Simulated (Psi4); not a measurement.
**wB97X-V/def2-SVP run of CBrF3 (bromofluoroform)**

Aim: the energy change on altering one bond length of CBrF3 (bromofluoroform) at wB97X-V/def2-SVP, from 2 runs. 

The results are computed with Psi4 1.11.

**What was measured.**

NIST CCCBDB quotes, for the gas: dipole moment 0.64 D.

How close the calculation comes is told below.

**1. The structure to begin with**

CBrF3 has 5 atoms, charge 0, and is taken as a singlet. SMILES: `FC(F)(F)Br`. Geometry: relaxed at PBE0-D4/def2-TZVP.

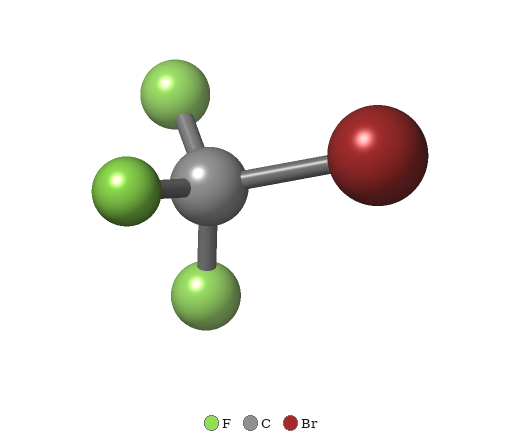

The structure, seen from a chosen angle (fluorine green, carbon grey, bromine red).

**2. A single-point energy at wB97X-V/def2-SVP**

input.inp

```
memory 2200 MB

molecule {
  0 1
  F      0.037000     0.053990     1.362470
  C      0.040800    -0.093400     0.049910
  F     -0.703820    -1.138350    -0.263400
  F      1.279480    -0.318030    -0.349770
  Br    -0.653460     1.495800    -0.799190
  units angstrom
  symmetry c1
  no_reorient
  no_com
}

set basis def2-SVP
set puream true
set e_convergence 1e-09
set d_convergence 1e-08
set scf_type pk
set dft_radial_points 99
set dft_spherical_points 590

e, wfn = energy('wb97x-v', return_wfn=True)
```

Launch:

```bash
$ psi4 input.inp input.out -n 1
```

input.out:

```text
[...]
  Running in c1 symmetry.
[...]
  Nuclear repulsion =  368.321308079113464
[...]
  Multiplicity = 1
[...]
  Nalpha       = 34
  Nbeta        = 34
[...]
    Number of basis functions: 88
[...]
   @RKS iter   1: -2910.48874735958589   -1.28504e+00   1.58381e-02 ADIIS/DIIS
[...]
   @RKS iter  11: -2910.87144457632803   -5.45697e-12   2.98453e-09 DIIS
[...]
    Orbital Energies [Eh]
    ---------------------
    Doubly Occupied:
       1A   -482.613224     2A    -62.522941     3A    -56.345479
       4A    -56.341359     5A    -56.341359     6A    -24.827917
       7A    -24.827847     8A    -24.827844     9A    -10.590394
      10A     -8.821119    11A     -6.656304    12A     -6.641374
      13A     -6.641374    14A     -2.777629    15A     -2.773513
      16A     -2.773513    17A     -2.761918    18A     -2.761918
      19A     -1.471949    20A     -1.371846    21A     -1.371844
      22A     -0.965549    23A     -0.827944    24A     -0.744075
      25A     -0.744075    26A     -0.706664    27A     -0.612026
      28A     -0.612024    29A     -0.574932    30A     -0.574931
      31A     -0.548358    32A     -0.499626    33A     -0.422572
      34A     -0.422572
[...]
  @RKS Final Energy: -2910.87144457632803
   => Energetics <=
    Nuclear Repulsion Energy =            368.3213080791134644
    One-Electron Energy =               -4783.2375881444349943
    Two-Electron Energy =                1601.7651256631631895
    DFT Exchange-Correlation Energy =     -98.0007669393462351
    Empirical Dispersion Energy =           0.0000000000000000
    VV10 Nonlocal Energy =                  0.2804767651760862
    Total Energy =                      -2910.8714445763280310
[...]
 Multipole Moments:
 ------------------------------------------------------------------------------------
     Multipole            Electronic (a.u.)      Nuclear  (a.u.)        Total (a.u.)
 ------------------------------------------------------------------------------------
 L = 1.  Multiply by 2.5417464519 to convert [e a0] to [Debye]
 Dipole X            :         32.2862979          -32.3376738           -0.0513759
 Dipole Y            :        -73.9050483           74.0226321            0.1175838
 Dipole Z            :         39.4862759          -39.5491143           -0.0628384
 Magnitude           :                                                    0.1428779
[...]
```

Run time: 30 s. Hardware: 1 thread of Intel Xeon 6975P-C (Granite Rapids), shared host; peak memory 0.92 GiB.

**3. The distorted shape at the same level**

cbrf3.xyz

```xyz
5
CBrF3
F      0.260412     0.367511     1.456474
C      0.264212     0.220121     0.143914
F     -0.703820    -1.138350    -0.263400
F      1.502892    -0.004509    -0.255766
Br    -0.430048     1.809321    -0.705186
```

job.py

```python
import psi4

psi4.set_memory('2200 MB')
psi4.set_num_threads(1)
psi4.set_output_file('cbrf3.out', False)

with open('cbrf3.xyz') as f:
    atoms = ''.join(f.readlines()[2:])
m = psi4.geometry('0 1\n' + atoms + 'symmetry c1')

psi4.set_options({
    'basis': 'def2-SVP',
    'reference': 'rks',
    'puream': True,
    'e_convergence': 1e-09,
    'd_convergence': 1e-08,
    'scf_type': 'pk',
    'dft_radial_points': 99,
    'dft_spherical_points': 590,
})

e_tot, wfn = psi4.energy('wb97x-v', molecule=m, return_wfn=True)
print(f'wb97x-v energy: {e_tot:.10f} Eh')
for k, v in sorted(psi4.core.scalar_variables().items()):
    print(f'{k:45s} {v:18.10f}')
```

Launch:

```bash
$ python job.py
```

cbrf3.out:

```text
[...]
  Running in c1 symmetry.
[...]
  Nuclear repulsion =  351.662603009388931
[...]
  Multiplicity = 1
[...]
  Nalpha       = 34
  Nbeta        = 34
[...]
    Number of basis functions: 88
[...]
   @RKS iter   1: -2910.38000982546191   -1.62473e+00   1.61404e-02 DIIS/ADIIS
[...]
   @RKS iter  13: -2910.81036114775225   -4.54747e-12   3.52512e-09 DIIS
[...]
    Orbital Energies [Eh]
    ---------------------
    Doubly Occupied:
       1A   -482.634970     2A    -62.544297     3A    -56.367142
       4A    -56.362660     5A    -56.362574     6A    -24.856662
       7A    -24.856609     8A    -24.755561     9A    -10.607542
      10A     -8.842251    11A     -6.678218    12A     -6.662185
      13A     -6.661923    14A     -2.799290    15A     -2.794971
      16A     -2.794780    17A     -2.782340    18A     -2.782339
      19A     -1.463532    20A     -1.391654    21A     -1.235635
      22A     -0.981199    23A     -0.833793    24A     -0.744936
      25A     -0.706109    26A     -0.702466    27A     -0.610618
      28A     -0.586706    29A     -0.577784    30A     -0.510371
      31A     -0.495879    32A     -0.493797    33A     -0.438341
      34A     -0.436245
[...]
  @RKS Final Energy: -2910.81036114775225
   => Energetics <=
    Nuclear Repulsion Energy =            351.6626030093889312
    One-Electron Energy =               -4749.7991051113649519
    Two-Electron Energy =                1584.9239688910965924
    DFT Exchange-Correlation Energy =     -97.8793451304509290
    Empirical Dispersion Energy =           0.0000000000000000
    VV10 Nonlocal Energy =                  0.2815171935777697
    Total Energy =                      -2910.8103611477522463
[...]
 Multipole Moments:
 ------------------------------------------------------------------------------------
     Multipole            Electronic (a.u.)      Nuclear  (a.u.)        Total (a.u.)
 ------------------------------------------------------------------------------------
 L = 1.  Multiply by 2.5417464519 to convert [e a0] to [Debye]
 Dipole X            :         -1.5546470            1.8146693            0.2600222
 Dipole Y            :          5.3197797           -4.5683673            0.7514124
 Dipole Z            :         -2.2840174            2.3094392            0.0254218
 Magnitude           :                                                    0.7955366
[...]
```

Standard output:

```text
wb97x-v energy: -2910.8103611478 Eh
CURRENT ENERGY                                  -2910.8103611478
CURRENT REFERENCE ENERGY                        -2910.8103611478
DD SOLVATION ENERGY                                 0.0000000000
DFT FUNCTIONAL TOTAL ENERGY                     -2910.8103611478
DFT TOTAL ENERGY                                -2910.8103611478
DFT VV10 ENERGY                                     0.2815171936
DFT XC ENERGY                                     -97.8793451305
GRID ELECTRONS ALPHA                               33.9999997153
GRID ELECTRONS BETA                                33.9999997153
GRID ELECTRONS TOTAL                               67.9999994307
NUCLEAR REPULSION ENERGY                          351.6626030094
ONE-ELECTRON ENERGY                             -4749.7991051114
PCM POLARIZATION ENERGY                             0.0000000000
PE ENERGY                                           0.0000000000
SCF ITERATION ENERGY                            -2910.8103611478
SCF ITERATIONS                                     13.0000000000
SCF TOTAL ENERGY                                -2910.8103611478
TWO-ELECTRON ENERGY                              1584.9239688911
XC GRID RADIAL POINTS                              99.0000000000
XC GRID SPHERICAL POINTS                          590.0000000000
XC GRID TOTAL POINTS                           274376.0000000000
```

Run time: 35 s. Hardware: 1 thread of Intel Xeon 6975P-C (Granite Rapids), shared host; peak memory 0.91 GiB.

**4. What came out**

At wB97X-V/def2-SVP:

| quantity | value |
| --- | --- |
| first shape: total energy | -2910.87144 Eh |
| first shape: dipole moment | 0.36 D |
| first shape: HOMO energy | -11.50 eV |
| first shape: LUMO energy | 1.87 eV |
| first shape: HOMO–LUMO gap | 13.37 eV |
| distorted shape: total energy | -2910.81036 Eh |
| distorted shape: dipole moment | 2.02 D |
| distorted shape: HOMO energy | -11.87 eV |
| distorted shape: LUMO energy | 0.42 eV |
| distorted shape: HOMO–LUMO gap | 12.29 eV |
| energy change with the C2–F3 bond stretched from 1.321 to 1.717 Å | 1.662 eV |

With the C2–F3 bond stretched from 1.321 to 1.717 Å the energy rises by 1.66 eV (160 kJ/mol). The first shape isn't relaxed at this level, so the change isn't measured from a minimum. Experiment gives 0.64 D for the dipole moment (NIST CCCBDB), so the computed value is 0.28 D (43 %) too low.
